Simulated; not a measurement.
## Single-point calculation of ZrCu$_{5}$

System: ZrCu$_{5}$ (F-43m, 6 atoms in the cell).
Method: DFT r2SCAN, scalar-relativistic, plane waves, PAW, no spin polarisation.

The structure derives from an entry of the Crystallography Open Database. It belongs to a series of runs on one base structure; here: the database's cell and atoms. Figures and captions count atoms from 1; the log counts them from 0 in places.

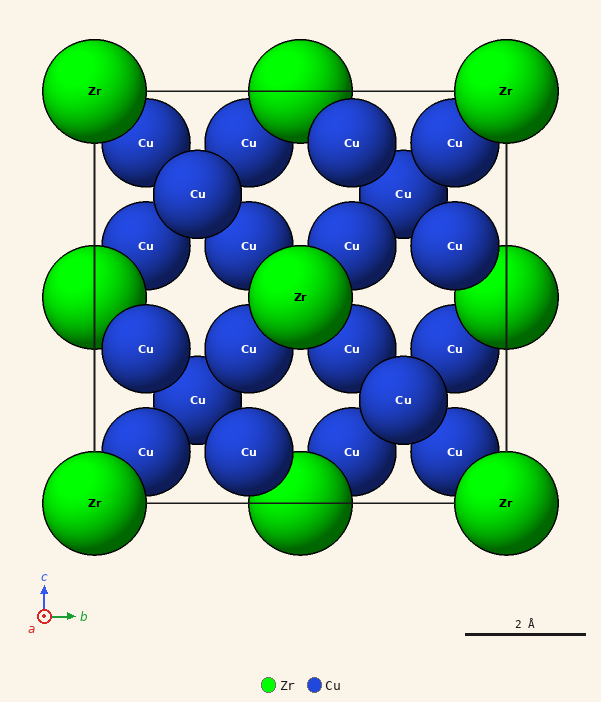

*The input geometry (spheres-only view of the cell 4 times as large as that of the calculation, set on its symmetry axes, along the a axis). An atom can appear more than once, as a periodic image.*

The input:
```yaml
crystal:
  lattice:
    - [0.0, 3.435, 3.435]
    - [3.435, 0.0, 3.435]
    - [3.435, 3.435, 0.0]
  atoms:
    - { symbol: Zr, position: [0.0, 0.0, 0.0] }
    - { symbol: Cu, position: [0.75, 0.75, 0.75] }
    - { symbol: Cu, position: [0.375, 0.875, 0.375] }
    - { symbol: Cu, position: [0.375, 0.375, 0.875] }
    - { symbol: Cu, position: [0.375, 0.375, 0.375] }
    - { symbol: Cu, position: [0.875, 0.375, 0.375] }
basis:
  ecutwfc: 500
kpoints:
  mp_grid: { grid: [10, 10, 10] }
hamiltonian:
  xc: r2scan
scf:
  occupations: { method: gaussian, width: 0.1 }
output:
  forces: true
  stress: true
  eigenvalues: true
  populations: true
  write_density: true
  write_potential: true
  elf: true
  volumetric_format: npy
```

Hardware: 1 thread of Arm Neoverse V2, 24 GiB of memory available, shared host.

Run as:
```bash
dft run input.yaml --threads 1 --pin off --max-ram 2560MiB --backend cpu --events-out ev --progress --plain --runs-dir out
```

Output:
```
Engine: dft, aarch64-unknown-linux-gnu
Pseudopotentials: kind: paw
Pseudopotential: Zr, paw, valence charge 12, recommended cutoff 500 eV (meta_gga), Zr.paw
Pseudopotential: Cu, paw, valence charge 19, recommended cutoff 500 eV (meta_gga), Cu.paw
Functional definition: r2SCAN
  parameter k0 = 0.174
  parameter k1 = 0.065
  parameter a1 = 4.9479
  exchange = r2scan_x(k0 = k0, k1 = k1, a1 = a1)
  correlation = r2scan_c
Crystal: 6 atoms, lattice volume = 81.061 Å³
Basis set: ecut = 500 eV, 2085 PW (Γ), exchange–correlation on 144×144×144 points (64 copies of the dense FFT grid, shifted against one another)
Bands: 65, of which v1, the nominal top of the filled ones, is band 54 counted from 1 (53 counted from 0)
Symmetry: 24 space group operations
Space group: F-43m (ITA 216), of the structure as read, at distance tolerance 4.3e-5 Å
k-points: 47 of 1000 (time reversal used)
Non-local potential: Zr, projectors of the file, l = 0: 3, l = 1: 2, l = 2: 2, l = 3: 2
Non-local potential: Cu, projectors of the file, l = 0: 3, l = 1: 2, l = 2: 3, l = 3: 1
PAW form: soft (Blöchl's): semilocal exchange-correlation on the pseudo side does not see the compensation charge
PAW frozen core: Zr, regenerated for the run's functional (the file was generated under x = pbe(κ = 0.804, μ = 0.2195149727645171), c = pbe(β = 0.06672455060314922))
PAW frozen core: Cu, regenerated for the run's functional (the file was generated under x = pbe(κ = 0.804, μ = 0.2195149727645171), c = pbe(β = 0.06672455060314922))
PAW one-centre angular grid: Zr, 590 points (default); XC on 160 Gauss nodes
PAW one-centre angular grid: Cu, 590 points (default); XC on 160 Gauss nodes
Initial density: superposition of atomic densities (neutral atoms: chi_scale 0, normalization atom), corrected by the library's trained network
Initial wavefunctions: pseudopotential atomic-orbital guess
Functional: x = r2scan, c = r2scan; τ floored in thin density (d = 2e-4 eV/Å³)
SCF iter   1: F=—  HF=-37352.190909 eV  |F-HF|=—  |Δ(HF+E_count)|=         —  Δρ=4.45e-2  dr2=1.28e0  dr2_τ=1.38e-2  ethr=1.77e-3  ⟨swp⟩=5.1  Hψ=9020  notcnv=0  defer=60
preconditioner: auto → Kerker (q_TF=auto, 2.858 Å⁻¹)  [metal: Δε(μ)=0.017 eV  Ē_g=10.879 eV  σ=0.100 eV  W_gap=0.10  n_scr=26 (ndim 8)  ℏωp=33.3 eV  f_vac=0.000  D(μ)=2.76/eV (n_scr^D=14)]
SCF iter   2: F=—  HF=-37352.131321 eV  |F-HF|=—  |Δ(HF+E_count)|=   5.96e-2  Δρ=2.37e-2  dr2=2.03e-1  dr2_τ=1.58e-2  ethr=1.20e-3  ⟨swp⟩=2.0  Hψ=5106  notcnv=0  defer=262
SCF iter   3: F=—  HF=-37352.041544 eV  |F-HF|=—  |Δ(HF+E_count)|=   8.98e-2  Δρ=1.01e-2  dr2=1.05e-1  dr2_τ=2.96e-4  ethr=1.90e-4  ⟨swp⟩=2.0  Hψ=4865  notcnv=0  defer=262
SCF iter   4: F=—  HF=-37352.023734 eV  |F-HF|=—  |Δ(HF+E_count)|=   1.78e-2  Δρ=3.10e-3  dr2=5.73e-3  dr2_τ=2.77e-4  ethr=9.81e-5  ⟨swp⟩=1.0  Hψ=3520  notcnv=0  defer=262
SCF iter   5: F=—  HF=-37352.024663 eV  |F-HF|=—  |Δ(HF+E_count)|=   9.30e-4  Δρ=2.80e-3  dr2=3.15e-3  dr2_τ=7.66e-5  ethr=5.36e-6  ⟨swp⟩=2.0  Hψ=5146  notcnv=0  defer=262
SCF iter   6: F=—  HF=-37352.025694 eV  |F-HF|=—  |Δ(HF+E_count)|=   1.03e-3  Δρ=9.16e-4  dr2=1.45e-3  dr2_τ=2.23e-5  ethr=2.94e-6  ⟨swp⟩=2.0  Hψ=4179  notcnv=0  defer=262
SCF iter   7: F=—  HF=-37352.025518 eV  |F-HF|=—  |Δ(HF+E_count)|=   1.76e-4  Δρ=3.92e-4  dr2=1.73e-4  dr2_τ=1.56e-6  ethr=1.36e-6  ⟨swp⟩=1.7  Hψ=2887  notcnv=0  defer=262
SCF iter   8: F=—  HF=-37352.025534 eV  |F-HF|=—  |Δ(HF+E_count)|=   1.61e-5  Δρ=1.13e-4  dr2=1.14e-5  dr2_τ=2.02e-7  ethr=1.61e-7  ⟨swp⟩=2.0  Hψ=3143  notcnv=0  defer=262
SCF iter   9: F=—  HF=-37352.025551 eV  |F-HF|=—  |Δ(HF+E_count)|=   1.61e-5  Δρ=1.49e-5  dr2=1.90e-7  dr2_τ=8.43e-9  ethr=1.06e-8  ⟨swp⟩=2.2  Hψ=4105  notcnv=0  defer=262
SCF iter  10: F=-37352.025551 eV  HF=-37352.025551 eV  |F-HF|=4.38e-8  |Δ(HF+E_count)|=   5.98e-8  Δρ=6.62e-6  dr2=4.69e-8  dr2_τ=9.34e-10  ethr=9.35e-11  ⟨swp⟩=12.0  Hψ=19598  notcnv=0
SCF 1 converged in 10 iterations: F = -37352.025551 eV  dr2 = 4.69e-8
  greatest PAW one-centre occupation: 1.000 electrons in one spin orbital (limit 2), on the Cu atom at site 1 (counted from 0), in its partial waves of l = 0
```

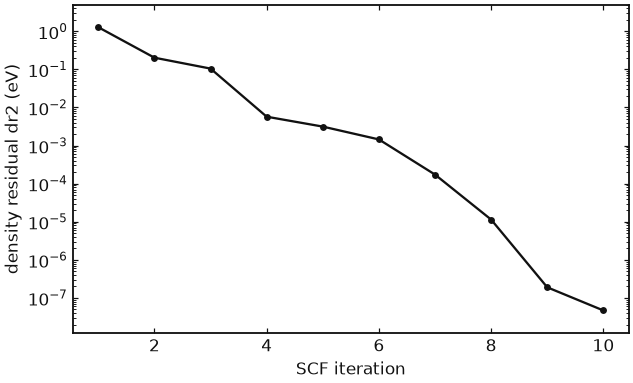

*Convergence of the self-consistent field: density residual dr2 against the SCF iteration.*

The residual falls at every step.

```
SCF converged after 10 iterations
Free energy (F): -37352.025551 eV
Harris-Foulkes:  -37352.025551 eV  (|F-HF|=4.38e-8)
Internal energy: -37352.008724 eV  (E = F + TS)
E sigma→0 (E₀):  -37352.017137 eV
Entropy (-TS):   -0.016827 eV (-2.804 meV/atom)
Fermi energy:    16.310937 eV
--- Per-component energies (eV) ---
  E_band       = -2072.955834
  E_kinetic    = 1828.388152
  E_local      = -22916.993616  (includes V_loc(G=0)·N_el)
  E_nonlocal   = 2039.166208
  E_hartree    = 10133.273626
  E_xc         = -576.187160
  E_vxc        = -837.621297  (∫ρ·V_xc dr)
  E_paw        = -11347.363936  (= ΣΔE_a)
  E_vpaw       = -2510.574058  (= ΣTr[D̂ρ^β])
  E_aug_tail   = 0.000738  (compensation charges beyond the density's cutoff)
  E_vtau       = 58.143095  (kinetic-family band-sum trace: ∫τ·v_τ [+ j·A + Jᵃ·Aᵃ] dr)
  E_ewald      = -16510.622454
  E_core_change = -1.670282  (= ΣΔE_core)
  E_smearing   = -0.016827  (= −TS)
  E_closure    = 0.000000  (closes the sum)
  Σ components = -37352.025551   (vs F -37352.025551, Δ=0.00e0)
--- Forces (eV/Å), atoms counted from 1 ---
  atom   1  Zr     0.00000000    -0.00000000     0.00000000
  atom   2  Cu    -0.00000000     0.00000000     0.00000000
  atom   3  Cu    -0.15819429     0.15819429    -0.15819429
  atom   4  Cu    -0.15819429    -0.15819429     0.15819429
  atom   5  Cu     0.15819429     0.15819429     0.15819429
  atom   6  Cu     0.15819429    -0.15819429    -0.15819429
  max |Σ_I F_I| component: 8.33e-17 eV/Å
--- Stress (GPa, compression-positive) ---
       -2.902947       0.000000      -0.000000
        0.000000      -2.902947       0.000000
       -0.000000       0.000000      -2.902947
  P = ⅓ Tr σ = -2.9029 GPa (-29.029 kbar)
--- Band table (eV; the first three rows and the last of 47) ---
  k-point 0: bands = ["-100.5258", "-100.5069", "-100.5069", "-100.5069", "-100.2932", "-56.4027", "-56.3720", "-56.3720", "-56.3720", "-56.3607", "-56.3607", "-56.3050", "-56.3050", "-56.3050", "-56.2416", "-56.2416", "-56.2416", "-56.1042", "-56.1042", "-56.1042", "-34.8650", "-12.1836", "-12.1836", "-12.1836", "7.0483", "10.8071", "11.3405", "11.3405", "11.3405", "12.0213", "12.0213", "12.0213", "12.1772", "12.1772", "13.0009", "13.0009", "13.2438", "13.2438", "13.2438", "13.6333", "13.6333", "13.6333", "13.6509", "13.6509", "13.7487", "13.7487", "13.7487", "14.5926", "14.5926", "14.5926", "15.1830", "15.1830", "15.1830", "16.0405", "16.5424", "16.5424", "20.0009", "20.0009", "20.0009", "20.3807", "23.7267", "23.7267", "23.7267", "23.9515", "23.9515"]
  k-point 1: bands = ["-100.5255", "-100.5072", "-100.5069", "-100.5069", "-100.2932", "-56.4002", "-56.3712", "-56.3710", "-56.3710", "-56.3601", "-56.3601", "-56.3062", "-56.3062", "-56.3050", "-56.2450", "-56.2420", "-56.2420", "-56.1042", "-56.1042", "-56.1042", "-34.8649", "-12.1852", "-12.1838", "-12.1838", "7.1605", "10.8335", "11.3469", "11.3548", "11.3548", "11.9687", "12.0408", "12.0408", "12.1943", "12.1943", "12.9957", "12.9957", "13.2190", "13.2250", "13.2250", "13.5584", "13.5584", "13.6305", "13.6497", "13.6497", "13.6718", "13.8273", "13.8273", "14.4580", "14.4580", "14.5926", "14.8248", "15.2363", "15.2363", "16.1813", "16.6248", "16.6248", "19.7062", "20.0233", "20.0233", "20.6895", "23.2561", "23.2561", "23.3727", "24.1020", "24.1020"]
  k-point 2: bands = ["-100.5245", "-100.5082", "-100.5069", "-100.5069", "-100.2932", "-56.3938", "-56.3687", "-56.3687", "-56.3679", "-56.3576", "-56.3576", "-56.3098", "-56.3098", "-56.3050", "-56.2547", "-56.2432", "-56.2432", "-56.1042", "-56.1041", "-56.1041", "-34.8648", "-12.1892", "-12.1841", "-12.1841", "7.4896", "10.8694", "11.3757", "11.3956", "11.3956", "11.8356", "12.0963", "12.0963", "12.2464", "12.2464", "12.9675", "12.9675", "13.0996", "13.1528", "13.1528", "13.4773", "13.4773", "13.5142", "13.6232", "13.6421", "13.6421", "13.9171", "13.9171", "14.1456", "14.2029", "14.2029", "14.5926", "15.3547", "15.3547", "16.2908", "16.8169", "16.8169", "19.3756", "19.9465", "19.9465", "20.8335", "22.7514", "22.7514", "24.1261", "24.2558", "24.2558"]
  k-point 46: bands = ["-100.5164", "-100.5163", "-100.5069", "-100.5069", "-100.2932", "-56.3628", "-56.3624", "-56.3546", "-56.3544", "-56.3348", "-56.3347", "-56.3271", "-56.3271", "-56.3088", "-56.3087", "-56.2527", "-56.2527", "-56.1043", "-56.1042", "-56.1041", "-34.8640", "-12.1950", "-12.1918", "-12.1888", "10.1676", "10.2673", "10.9318", "11.5759", "12.0176", "12.0882", "12.0897", "12.1743", "12.2631", "12.2766", "12.4727", "12.4882", "12.7743", "12.8224", "12.8463", "12.9001", "13.0559", "13.1005", "13.4278", "13.4785", "13.6557", "13.7984", "13.8031", "13.8954", "13.9593", "14.0830", "14.1389", "14.4068", "14.8851", "16.7686", "17.5602", "17.6672", "18.0042", "18.3815", "20.3769", "21.5406", "22.9780", "24.2254", "25.2342", "25.9411", "26.3483"]
--- Löwdin populations: 6 sites ---
  site symbol       q [e]
     0     Zr     12.1629
     1     Cu     18.7001
     2     Cu     18.7692
     3     Cu     18.7692
     4     Cu     18.7692
     5     Cu     18.7692
  spilling = 0.009908 (of n_electrons = 107.000000)
```

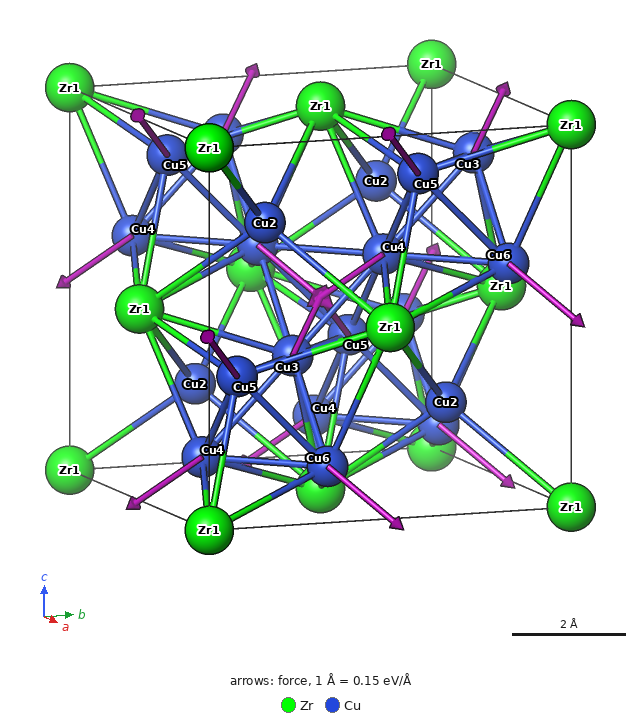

*Forces on the atoms as pink arrows (ball-and-stick view of the cell 4 times as large as that of the calculation, set on its symmetry axes, seen slightly off an axis; atoms are numbered from 1 in the order of the input).*

The largest act on Cu3, Cu4, Cu5, Cu6 (0.27 eV/Å). The geometry is not a stationary point of this energy.

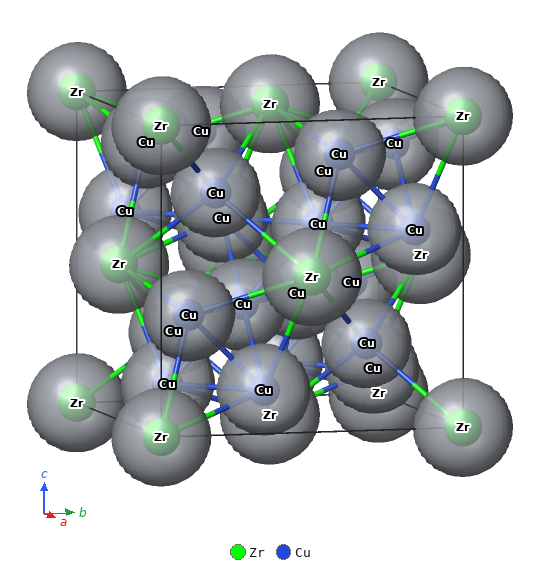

*Isosurface of the valence electron density at 0.4 e/Å³ (grey), seen slightly off an axis. Sticks mark near contacts. The outline is the cell set on symmetry axes.*

At this value the density breaks into separate islands; it holds about 90 % of the electrons treated as valence (semicore included). It is pinched off along the Cu–Cu (2.43 Å), Zr–Cu (2.85 Å) and Zr–Cu (2.97 Å) contacts. On the grid the lowest density along these lines, outside the cores, is 0.34 e/Å³ (Cu–Cu, 2.43 Å), 0.21 e/Å³ (Zr–Cu, 2.85 Å) and 0.19 e/Å³ (Zr–Cu, 2.97 Å). The fields are those of the smooth PAW valence density.

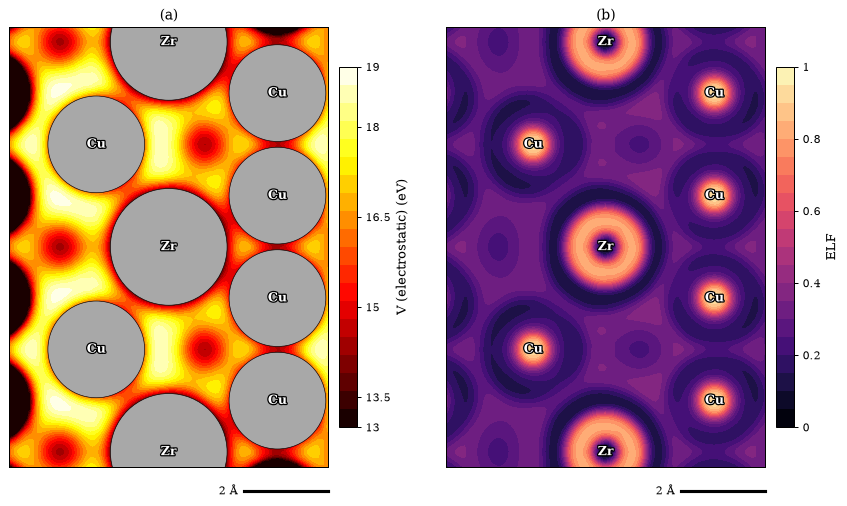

*(a) electrostatic potential energy of an electron; (b) electron localisation function on the (011) plane of the conventional cell. Grey discs, where drawn, cover atomic cores.*

Atoms in the plane: Zr and Cu. Cu–Cu (2.43 Å): the ELF is about 0.25 at the midpoint (no localised pair between them). Zr–Cu (2.85 Å): the ELF is about 0.20 at the midpoint (no localised pair between them). Zr–Cu (2.97 Å): the ELF is about 0.20 at the midpoint (no localised pair between them). The strong features right at Zr and Cu lie inside the PAW spheres (semicore, d or f shells) and say nothing about bonding. Outside the cores the potential energy rises away from the atoms and is highest about 1.6 Å from the nearest atoms; outside the discs it spans about 5 eV, and its zero is arbitrary.

Key numbers:

| quantity | value |
| --- | --- |
| outcome | converged |
| space group (tolerance 0.01 Å) | F-43m (216) |
| electrons treated | 107 |
| free energy | −37352.0256 eV |
| Fermi energy | 16.311 eV |
| gap on the k-point mesh | none (metallic) |
| pressure | −2.90 GPa |
| largest force (length of the vector) | 0.274 eV/Å |
| wall time | 69 s |
| peak memory | 0.61 GiB |
